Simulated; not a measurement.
# InSi₃H₉: a spread of methods and bases

Aim: run InSi₃H₉ under a spread of inputs, and see what each costs and gives.

Program: an electronic-structure code, Gaussian basis. Level of theory: the settings change from run to run. These are calculated values, not measurements.

## Step 1: The geometry

The geometry comes from an earlier relaxation with PBE0-D4 in a triple-zeta def2 set; it is a stationary point, not always the lowest conformer. In takes a core potential in def2 sets; no spin-orbit term is included.

SMILES `[SiH3][In]([SiH3])[SiH3]`, 13 atoms, charge 0, spin multiplicity 1.

Atoms are counted from 1 here; the program's logs count them from 0.

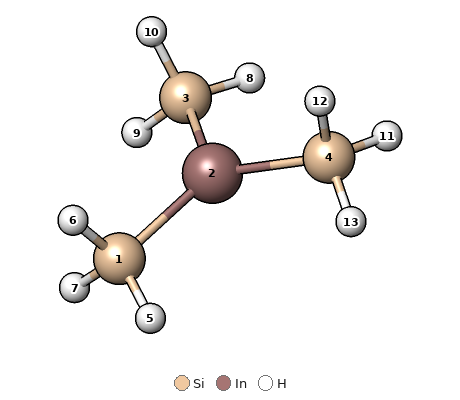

The structure; silicon light orange, indium brown, hydrogen white; atoms are numbered from 1 in the order of the file.

As a file:

```xyz
13
H9InSi3
Si   -0.5946    2.3256   -0.9477
In    0.0415   -0.0177   -0.0641
Si    2.1223   -0.3028    1.4414
Si   -1.4864   -2.0442   -0.5491
H    -1.3736    2.2679   -2.2159
H    -1.4476    3.0039    0.0716
H     0.5965    3.1895   -1.1795
H     2.7150   -1.6659    1.3450
H     3.1920    0.6860    1.1304
H     1.7159   -0.0907    2.8614
H    -0.7364   -3.3308   -0.5750
H    -2.5062   -2.1424    0.5358
H    -2.2181   -1.9131   -1.8398
```

## Step 2: revPBE/def2-TZVPP

File in.yaml:

```yaml
crystal:
  periodic: [false, false, false]
  atoms:
    - {symbol: Si, position_ang: [-0.594581, 2.325609, -0.947683]}
    - {symbol: In, position_ang: [0.041538, -0.017729, -0.064075]}
    - {symbol: Si, position_ang: [2.122302, -0.302775, 1.441376]}
    - {symbol: Si, position_ang: [-1.486419, -2.044156, -0.549074]}
    - {symbol: H, position_ang: [-1.373611, 2.267906, -2.215853]}
    - {symbol: H, position_ang: [-1.447642, 3.003928, 0.071560]}
    - {symbol: H, position_ang: [0.596541, 3.189463, -1.179452]}
    - {symbol: H, position_ang: [2.715026, -1.665861, 1.345013]}
    - {symbol: H, position_ang: [3.192021, 0.685971, 1.130402]}
    - {symbol: H, position_ang: [1.715892, -0.090715, 2.861426]}
    - {symbol: H, position_ang: [-0.736417, -3.330814, -0.574972]}
    - {symbol: H, position_ang: [-2.506237, -2.142383, 0.535832]}
    - {symbol: H, position_ang: [-2.218115, -1.913143, -1.839800]}
basis:
  gaussian: {orbitals: def2-TZVPP}
hamiltonian: {xc: {name: revPBE}}
output: {forces: true}
```

Started as:

```
$ dft run in.yaml --threads 2 --pin off --events-out ev --progress --plain --max-ram 32768MiB --backend cuda --devices 0, --max-vram 18GiB
```

Output:

```text
Functional definition: revPBE
  name "revPBE"
  cite "Zhang & Yang, Phys. Rev. Lett. 80, 890 (1998) doi:10.1103/PhysRevLett.80.890"
  cite "Perdew, Burke & Ernzerhof, Phys. Rev. Lett. 77, 3865 (1996) doi:10.1103/PhysRevLett.77.3865"
  parameter kappa = 1.245
  parameter beta = 0.06672455060314922
  exchange = pbe_x(kappa = kappa, mu = beta*pi^2/3)
  correlation = pbe_c(beta = beta)
1783 factors; their error is unknown
mean field evaluation 1: about -28947.0484 eV, gradient 3.0e1 eV
mean field evaluation 2: about -28946.5647 eV, gradient 3.6e1 eV
mean field evaluation 4: about -28950.4490 eV, gradient 2.0e0 eV
mean field evaluation 8: about -28950.4605 eV, gradient 2.1e-1 eV
mean field evaluation 16: about -28950.4087 eV, gradient 1.6e-4 eV
mean field -28950.40869285 eV, -1063.9078961703 hartree, gradient 5.0e-5 eV, S^2 0.000000; 0 other end points of the search recorded, 0 dependent functions left out
the calculation of the forces begins
reference -28950.40877122 eV, -1063.9078990503 hartree; 36, 36 occupied and 266, 266 virtual orbitals, 1783 factors
Total energy: -28950.40877122 eV, -1063.9078990503 hartree
Atom 0 at    -0.594581     2.325609    -0.947683 Å, force     0.006736     0.011043    -0.025538 eV/Å
Atom 1 at     0.041538    -0.017729    -0.064075 Å, force     0.002536    -0.000551    -0.003450 eV/Å
Atom 2 at     2.122302    -0.302775     1.441376 Å, force     0.026512    -0.006458    -0.008575 eV/Å
Atom 3 at    -1.486419    -2.044156    -0.549074 Å, force     0.001455    -0.017500    -0.022514 eV/Å
Atom 4 at    -1.373611     2.267906    -2.215853 Å, force    -0.103297     0.009900    -0.162734 eV/Å
Atom 5 at    -1.447642     3.003928     0.071560 Å, force    -0.111732     0.098407     0.124988 eV/Å
Atom 6 at     0.596541     3.189463    -1.179452 Å, force     0.143343     0.124706    -0.033039 eV/Å
Atom 7 at     2.715026    -1.665861     1.345013 Å, force     0.087361    -0.172072     0.000621 eV/Å
Atom 8 at     3.192021     0.685971     1.130402 Å, force     0.147002     0.122070    -0.026287 eV/Å
Atom 9 at     1.715892    -0.090715     2.861426 Å, force    -0.040841     0.025399     0.188385 eV/Å
Atom 10 at    -0.736417    -3.330814    -0.574972 Å, force     0.081965    -0.174511    -0.004483 eV/Å
Atom 11 at    -2.506237    -2.142383     0.535832 Å, force    -0.137479    -0.022994     0.135346 eV/Å
Atom 12 at    -2.218115    -1.913143    -1.839800 Å, force    -0.103561     0.002560    -0.162720 eV/Å
Dipole moment:     0.018789    -0.007225    -0.030927 e Å
```

Run time: 7 s. Hardware: 1 × H100 (card shared with other runs) with 2 threads of AMD EPYC 7R13, shared host; peak host memory 0.83 GiB.

Largest force 0.194 eV/Å, dipole 0.18 D.

## Step 3: rPW86-PBE/def2-mTZVP

This run has charge +1, multiplicity 2, relativity set to scalar.

Changes to in.yaml since step 2:

```diff
@@ -17,4 +17,6 @@
 basis:
-  gaussian: {orbitals: def2-TZVPP}
-hamiltonian: {xc: {name: revPBE}}
+  gaussian: {orbitals: def2-mTZVP}
+total_charge: 1
+magnetization: {spin_polarized: true, initial_magnetization: 1}
+hamiltonian: {xc: {name: rPW86-PBE}, pseudopotentials: {relativity: scalar}}
 output: {forces: true}
```

Started as:

```
$ dft run in.yaml --threads 2 --pin off --events-out ev --progress --plain --max-ram 32768MiB --backend cpu
```

Output:

```text
Functional definition: rPW86-PBE
  name "rPW86-PBE"
  cite "Murray, Lee & Langreth, J. Chem. Theory Comput. 5, 2754 (2009) doi:10.1021/ct900365q"
  cite "Perdew, Burke & Ernzerhof, Phys. Rev. Lett. 77, 3865 (1996) doi:10.1103/PhysRevLett.77.3865"
  parent pbe
  exchange = rpw86_x
  correlation = pbe_c
1402 factors; their error is unknown
mean field evaluation 1: about -29015.7219 eV, gradient 2.3e1 eV
mean field evaluation 2: about -29010.5195 eV, gradient 3.4e1 eV
mean field evaluation 4: about -29018.9020 eV, gradient 9.5e0 eV
mean field evaluation 8: about -29019.5985 eV, gradient 4.0e0 eV
mean field evaluation 16: about -29019.7876 eV, gradient 1.2e-1 eV
mean field evaluation 32: about -29016.2244 eV, gradient 1.0e1 eV
mean field evaluation 64: about -29017.8759 eV, gradient 2.5e0 eV
mean field -29019.77026373 eV, -1066.4568868853 hartree, gradient 4.4e-6 eV, S^2 0.752030; 6 other end points of the search recorded, 0 dependent functions left out
the calculation of the forces begins
reference -29019.77043280 eV, -1066.4568930986 hartree; 36, 35 occupied and 93, 94 virtual orbitals, 1402 factors
Total energy: -29019.77043280 eV, -1066.4568930986 hartree
Relativity: scalar
Atom 0 at    -0.594581     2.325609    -0.947683 Å, force     0.222319     1.418480    -0.064346 eV/Å
Atom 1 at     0.041538    -0.017729    -0.064075 Å, force    -1.066020     0.117399    -0.760099 eV/Å
Atom 2 at     2.122302    -0.302775     1.441376 Å, force     1.918565    -0.247710     1.406201 eV/Å
Atom 3 at    -1.486419    -2.044156    -0.549074 Å, force    -0.340362    -1.347898     0.191664 eV/Å
Atom 4 at    -1.373611     2.267906    -2.215853 Å, force    -0.002899    -0.454568    -0.083458 eV/Å
Atom 5 at    -1.447642     3.003928     0.071560 Å, force     0.001449    -0.208022     0.179804 eV/Å
Atom 6 at     0.596541     3.189463    -1.179452 Å, force     0.062860    -0.101292     0.025317 eV/Å
Atom 7 at     2.715026    -1.665861     1.345013 Å, force    -0.351133    -0.120929    -0.350218 eV/Å
Atom 8 at     3.192021     0.685971     1.130402 Å, force    -0.286245     0.181370    -0.373703 eV/Å
Atom 9 at     1.715892    -0.090715     2.861426 Å, force    -0.511163     0.088931    -0.158171 eV/Å
Atom 10 at    -0.736417    -3.330814    -0.574972 Å, force     0.096422     0.069373     0.009296 eV/Å
Atom 11 at    -2.506237    -2.142383     0.535832 Å, force     0.086769     0.215480     0.138879 eV/Å
Atom 12 at    -2.218115    -1.913143    -1.839800 Å, force     0.169439     0.389387    -0.161166 eV/Å
Dipole moment:     0.298105    -0.037606     0.181241 e Å
```

Run time: 59 s. Hardware: 2 threads of AMD EPYC 7R13, shared host.

Largest force 2.392 eV/Å, ⟨S²⟩ 0.752.

## Step 4: B3LYP/def2-mTZVPP

Options: coordinates scaled by 0.92.

File in.yaml:

```yaml
crystal:
  periodic: [false, false, false]
  atoms:
    - {symbol: Si, position_ang: [-0.547014, 2.139560, -0.871868]}
    - {symbol: In, position_ang: [0.038215, -0.016311, -0.058949]}
    - {symbol: Si, position_ang: [1.952518, -0.278553, 1.326066]}
    - {symbol: Si, position_ang: [-1.367505, -1.880624, -0.505148]}
    - {symbol: H, position_ang: [-1.263722, 2.086473, -2.038585]}
    - {symbol: H, position_ang: [-1.331831, 2.763614, 0.065835]}
    - {symbol: H, position_ang: [0.548818, 2.934306, -1.085095]}
    - {symbol: H, position_ang: [2.497824, -1.532592, 1.237412]}
    - {symbol: H, position_ang: [2.936660, 0.631093, 1.039969]}
    - {symbol: H, position_ang: [1.578621, -0.083458, 2.632512]}
    - {symbol: H, position_ang: [-0.677503, -3.064348, -0.528974]}
    - {symbol: H, position_ang: [-2.305738, -1.970992, 0.492965]}
    - {symbol: H, position_ang: [-2.040666, -1.760092, -1.692616]}
basis:
  gaussian: {orbitals: def2-mTZVPP}
hamiltonian: {xc: {name: B3LYP}}
output: {forces: true}
```

Launched as before.

Output:

```text
Functional definition: B3LYP
  name "B3LYP"
  cite "Stephens, Devlin, Chabalowski & Frisch, J. Phys. Chem. 98, 11623 (1994) doi:10.1021/j100096a001"
  cite "Becke, Phys. Rev. A 38, 3098 (1988) doi:10.1103/PhysRevA.38.3098"
  cite "Lee, Yang & Parr, Phys. Rev. B 37, 785 (1988) doi:10.1103/PhysRevB.37.785"
  cite "Vosko, Wilk & Nusair, Can. J. Phys. 58, 1200 (1980) doi:10.1139/p80-159"
  parameter a0 = 0.2
  parameter ax = 0.72
  parameter ac = 0.81
  exchange = (1 - a0 - ax)*slater_x + ax*b88_x + a0*exact_x
  correlation = (1 - ac)*vwn_rpa_c + ac*lyp_c
1620 factors; integrals over basis functions are off by at most 1.2e-3 eV
mean field evaluation 1: about -28953.3059 eV, gradient 2.5e1 eV
mean field evaluation 2: about -28954.3734 eV, gradient 2.0e1 eV
mean field evaluation 4: about -28955.3639 eV, gradient 9.6e-1 eV
mean field evaluation 8: about -28955.3732 eV, gradient 2.2e-2 eV
mean field -28955.37321898 eV, -1064.0903391405 hartree, gradient 9.2e-6 eV, S^2 0.000000; 0 other end points of the search recorded, 0 dependent functions left out
the calculation of the forces begins
reference -28955.37360465 eV, -1064.0903533137 hartree; 36, 36 occupied and 126, 126 virtual orbitals, 1620 factors
Total energy: -28955.37360465 eV, -1064.0903533137 hartree
Atom 0 at    -0.547014     2.139560    -0.871868 Å, force     0.209558    -0.462657    -0.001354 eV/Å
Atom 1 at     0.038215    -0.016311    -0.058949 Å, force     0.050591    -0.019176    -0.082663 eV/Å
Atom 2 at     1.952518    -0.278553     1.326066 Å, force    -0.273010     0.015577    -0.428488 eV/Å
Atom 3 at    -1.367505    -1.880624    -0.505148 Å, force     0.375999     0.333827    -0.071955 eV/Å
Atom 4 at    -1.263722     2.086473    -2.038585 Å, force    -1.420255    -0.067493    -2.295440 eV/Å
Atom 5 at    -1.331831     2.763614     0.065835 Å, force    -1.538635     1.222660     1.839427 eV/Å
Atom 6 at     0.548818     2.934306    -1.085095 Å, force     2.136868     1.594496    -0.424022 eV/Å
Atom 7 at     2.497824    -1.532592     1.237412 Å, force     1.095807    -2.463319    -0.144962 eV/Å
Atom 8 at     2.936660     0.631093     1.039969 Å, force     1.956882     1.782173    -0.532438 eV/Å
Atom 9 at     1.578621    -0.083458     2.632512 Å, force    -0.734341     0.382651     2.561226 eV/Å
Atom 10 at    -0.677503    -3.064348    -0.528974 Å, force     1.327501    -2.350558    -0.046689 eV/Å
Atom 11 at    -2.305738    -1.970992     0.492965 Å, force    -1.839022    -0.176182     1.957600 eV/Å
Atom 12 at    -2.040666    -1.760092    -1.692616 Å, force    -1.347944     0.208001    -2.330242 eV/Å
Dipole moment:     0.016578    -0.006283    -0.026946 e Å
```

It took 7 s on 2 threads of AMD EPYC 7R13, shared host.

Largest force 2.700 eV/Å, dipole 0.15 D.

## Step 5: wB97X-V/def2-TZVPD

Set apart from the defaults: charge +1, multiplicity 2.

File in.yaml:

```yaml
crystal:
  periodic: [false, false, false]
  atoms:
    - {symbol: Si, position_ang: [-0.594581, 2.325609, -0.947683]}
    - {symbol: In, position_ang: [0.041538, -0.017729, -0.064075]}
    - {symbol: Si, position_ang: [2.122302, -0.302775, 1.441376]}
    - {symbol: Si, position_ang: [-1.486419, -2.044156, -0.549074]}
    - {symbol: H, position_ang: [-1.373611, 2.267906, -2.215853]}
    - {symbol: H, position_ang: [-1.447642, 3.003928, 0.071560]}
    - {symbol: H, position_ang: [0.596541, 3.189463, -1.179452]}
    - {symbol: H, position_ang: [2.715026, -1.665861, 1.345013]}
    - {symbol: H, position_ang: [3.192021, 0.685971, 1.130402]}
    - {symbol: H, position_ang: [1.715892, -0.090715, 2.861426]}
    - {symbol: H, position_ang: [-0.736417, -3.330814, -0.574972]}
    - {symbol: H, position_ang: [-2.506237, -2.142383, 0.535832]}
    - {symbol: H, position_ang: [-2.218115, -1.913143, -1.839800]}
basis:
  gaussian: {orbitals: def2-TZVPD}
total_charge: 1
magnetization: {spin_polarized: true, initial_magnetization: 1}
hamiltonian: {xc: {name: wB97X-V}}
output: {forces: true}
```

Launched as before.

Output:

```text
Functional definition: wB97X-V
  name "wB97X-V"
  cite "Mardirossian & Head-Gordon, Phys. Chem. Chem. Phys. 16, 9904 (2014) doi:10.1039/C3CP54374A"
  cite "Becke, J. Chem. Phys. 107, 8554 (1997) doi:10.1063/1.475007"
  cite "Vydrov & Van Voorhis, J. Chem. Phys. 133, 244103 (2010) doi:10.1063/1.3521275"
  parameter omega = 0.3/bohr
  parameter cx = 0.167
  parameter cx1 = 0.603
  parameter cx2 = 1.194
  parameter css0 = 0.556
  parameter css1 = -0.257
  parameter cos0 = 1.219
  parameter cos1 = -1.850
  parameter b = 6.0
  parameter c = 0.01
  exchange = spin_sum(e_x_unif_sr(omega)*poly(b97_u_x, 1 - cx, cx1, cx2)) + cx*exact_x_sr(omega) + exact_x_lr(omega)
  correlation = spin_sum(e_c_pw_same_spin*poly(b97_u_same, css0, css1))
      + integral(e_c_pw_opposite_spin*poly(b97_u_opposite, cos0, cos1)) + vv10(b, c)
1804 factors; their error is unknown
662 factors; integrals over basis functions are off by at most 6.5e-6 eV
mean field evaluation 1: about -28939.2574 eV, gradient 1.3e1 eV
mean field evaluation 2: about -28940.4862 eV, gradient 7.9e0 eV
mean field evaluation 4: about -28940.7914 eV, gradient 5.4e-1 eV
mean field evaluation 8: about -28940.8309 eV, gradient 1.2e-1 eV
mean field evaluation 16: about -28940.8312 eV, gradient 1.0e-2 eV
mean field evaluation 32: about -28940.8331 eV, gradient 6.5e-6 eV
mean field evaluation 64: about -28940.8320 eV, gradient 3.4e-3 eV
mean field -28940.83314618 eV, -1063.5560013208 hartree, gradient 2.4e-8 eV, S^2 0.768724; 2 other end points of the search recorded, 0 dependent functions left out
the calculation of the forces begins
reference -28940.83314327 eV, -1063.5560012140 hartree; 36, 35 occupied and 230, 231 virtual orbitals, 1804 factors
Total energy: -28940.83314327 eV, -1063.5560012140 hartree
Atom 0 at    -0.594581     2.325609    -0.947683 Å, force     0.027609     2.331449    -0.377562 eV/Å
Atom 1 at     0.041538    -0.017729    -0.064075 Å, force    -1.013261    -1.303431    -0.396641 eV/Å
Atom 2 at     2.122302    -0.302775     1.441376 Å, force     1.967092     0.465361     1.325105 eV/Å
Atom 3 at    -1.486419    -2.044156    -0.549074 Å, force    -0.472942    -0.587500    -0.050159 eV/Å
Atom 4 at    -1.373611     2.267906    -2.215853 Å, force     0.126100    -0.665740     0.116742 eV/Å
Atom 5 at    -1.447642     3.003928     0.071560 Å, force     0.118770    -0.500974     0.182217 eV/Å
Atom 6 at     0.596541     3.189463    -1.179452 Å, force     0.046075    -0.371253     0.108572 eV/Å
Atom 7 at     2.715026    -1.665861     1.345013 Å, force    -0.519825    -0.039085    -0.454109 eV/Å
Atom 8 at     3.192021     0.685971     1.130402 Å, force    -0.331651    -0.007829    -0.227788 eV/Å
Atom 9 at     1.715892    -0.090715     2.861426 Å, force    -0.461298     0.048804    -0.318886 eV/Å
Atom 10 at    -0.736417    -3.330814    -0.574972 Å, force     0.144340     0.238437     0.037458 eV/Å
Atom 11 at    -2.506237    -2.142383     0.535832 Å, force     0.180816     0.179174    -0.012387 eV/Å
Atom 12 at    -2.218115    -1.913143    -1.839800 Å, force     0.188175     0.212587     0.067439 eV/Å
Dipole moment:     0.287207     0.343702     0.080903 e Å
```

Wall time 8.1 min (2 threads of AMD EPYC 7R13, shared host); peak memory 2.5 GiB.

Largest force 2.417 eV/Å, ⟨S²⟩ 0.769.

## Step 6: B2GP-PLYP/def2-mTZVP

Set apart from the defaults: charge +1, multiplicity 2.

Changes to in.yaml since step 5:

```diff
@@ -17,6 +17,5 @@
 basis:
-  gaussian: {orbitals: def2-TZVPD}
+  gaussian: {orbitals: def2-mTZVP}
 total_charge: 1
 magnetization: {spin_polarized: true, initial_magnetization: 1}
-hamiltonian: {xc: {name: wB97X-V}}
-output: {forces: true}
+hamiltonian: {xc: {name: B2GP-PLYP}}
```

Launched as before.

Output:

```text
Functional definition: B2GP-PLYP
  name "B2GP-PLYP"
  cite "Karton, Tarnopolsky, Lamère, Schatz & Martin, J. Phys. Chem. A 112, 12868 (2008) doi:10.1021/jp801805p"
  cite "Becke, Phys. Rev. A 38, 3098 (1988) doi:10.1103/PhysRevA.38.3098"
  cite "Lee, Yang & Parr, Phys. Rev. B 37, 785 (1988) doi:10.1103/PhysRevB.37.785"
  parameter a = 0.65
  parameter c = 0.36
  exchange = (1 - a)*b88_x + a*exact_x
  correlation = (1 - c)*lyp_c + c*(mp2_os + mp2_ss)
1311 factors; integrals over basis functions are off by at most 7.2e-4 eV
mean field evaluation 1: about -28914.2232 eV, gradient 1.2e1 eV
mean field evaluation 2: about -28914.2205 eV, gradient 1.2e1 eV
mean field evaluation 4: about -28915.6825 eV, gradient 1.7e0 eV
mean field evaluation 8: about -28915.7084 eV, gradient 1.4e-1 eV
mean field evaluation 16: about -28915.7096 eV, gradient 3.1e-2 eV
mean field evaluation 32: about -28915.5059 eV, gradient 3.9e0 eV
mean field -28915.71449747 eV, -1062.6329080067 hartree, gradient 1.8e-6 eV, S^2 0.776727; 2 other end points of the search recorded, 0 dependent functions left out
19 core orbitals not correlated: weight in the atoms' cores, before any rotation towards them, 1.000 or more for the frozen orbitals, at most 0.000 for the correlated occupied ones
reference -28915.71468310 eV, -1062.6329148285 hartree; 17, 16 occupied and 93, 94 virtual orbitals, 1311 factors
second order -11.16825655 eV of doubles, -0.00000000 eV of singles
Total energy: -28919.73525546 eV, -1062.7806681374 hartree
```

Run time: 35 s. Hardware: 2 threads of AMD EPYC 7R13, shared host.

⟨S²⟩ 0.777.

## Step 7: RPA/x2c-TZVPPall

Set apart from the defaults: atoms shaken by 0.08 Å, a point charge of 1.00 e beside it, high accuracy.

File in.yaml:

```yaml
crystal:
  periodic: [false, false, false]
  atoms:
    - {symbol: Si, position_ang: [-0.763506, 2.358223, -0.891888]}
    - {symbol: In, position_ang: [0.067594, -0.128619, -0.019908]}
    - {symbol: Si, position_ang: [2.212087, -0.182707, 1.472969]}
    - {symbol: Si, position_ang: [-1.600785, -2.087784, -0.524279]}
    - {symbol: H, position_ang: [-1.328902, 2.086593, -2.277829]}
    - {symbol: H, position_ang: [-1.471249, 2.907341, -0.005467]}
    - {symbol: H, position_ang: [0.513801, 3.092865, -1.191878]}
    - {symbol: H, position_ang: [2.839676, -1.729902, 1.352112]}
    - {symbol: H, position_ang: [3.283322, 0.616993, 1.251906]}
    - {symbol: H, position_ang: [1.648739, -0.129292, 2.851087]}
    - {symbol: H, position_ang: [-0.662189, -3.369994, -0.718103]}
    - {symbol: H, position_ang: [-2.448671, -2.111206, 0.493799]}
    - {symbol: H, position_ang: [-2.229140, -2.009057, -1.813413]}
basis:
  gaussian: {orbitals: x2c-TZVPPall, point_charges: [{charge: 1.00, position_ang: [7.923, -0.110, 0.827]}]}
hamiltonian: {xc: {name: PBE}}
correlation: {method: rpa}
accuracy: high
```

Started as:

```
$ dft run in.yaml --threads 2 --pin off --events-out ev --progress --plain --max-ram 32768MiB --backend cuda --devices 0, --max-vram 18GiB
```

Output:

```text
Functional definition: PBE
  name "PBE"
  cite "Perdew, Burke & Ernzerhof, Phys. Rev. Lett. 77, 3865 (1996) doi:10.1103/PhysRevLett.77.3865"
  parent pbe
  parameter kappa = 0.804
  parameter beta = 0.06672455060314922
  exchange = pbe_x(kappa = kappa, mu = beta*pi^2/3)
  correlation = pbe_c(beta = beta)
5519 factors; integrals over basis functions are off by at most 9.1e-8 eV
mean field evaluation 1: about -183831.7825 eV, gradient 3.3e1 eV
mean field evaluation 2: about -183831.7643 eV, gradient 3.3e1 eV
mean field evaluation 4: about -183835.4370 eV, gradient 9.4e0 eV
mean field evaluation 8: about -183835.6221 eV, gradient 5.1e-1 eV
mean field evaluation 16: about -183835.6228 eV, gradient 2.3e-4 eV
mean field -183835.62276220 eV, -6755.8345282503 hartree, gradient 5.2e-8 eV, S^2 0.000000; 0 other end points of the search recorded, 0 dependent functions left out
33 core orbitals not correlated: weight in the atoms' cores, before any rotation towards them, 1.000 or more for the frozen orbitals, at most 0.000 for the correlated occupied ones
reference -183733.67911308 eV, -6752.0881682448 hartree; 17, 17 occupied and 262, 262 virtual orbitals, 5519 factors
Total energy: -183767.43058782 eV, -6753.3285120640 hartree
Relativity: scalar
```

It took 20 s on 1 × H100 (card shared with other runs) with 2 threads of AMD EPYC 7R13, shared host; peak host memory 2.7 GiB.

(Continued in part 2 of 2.)
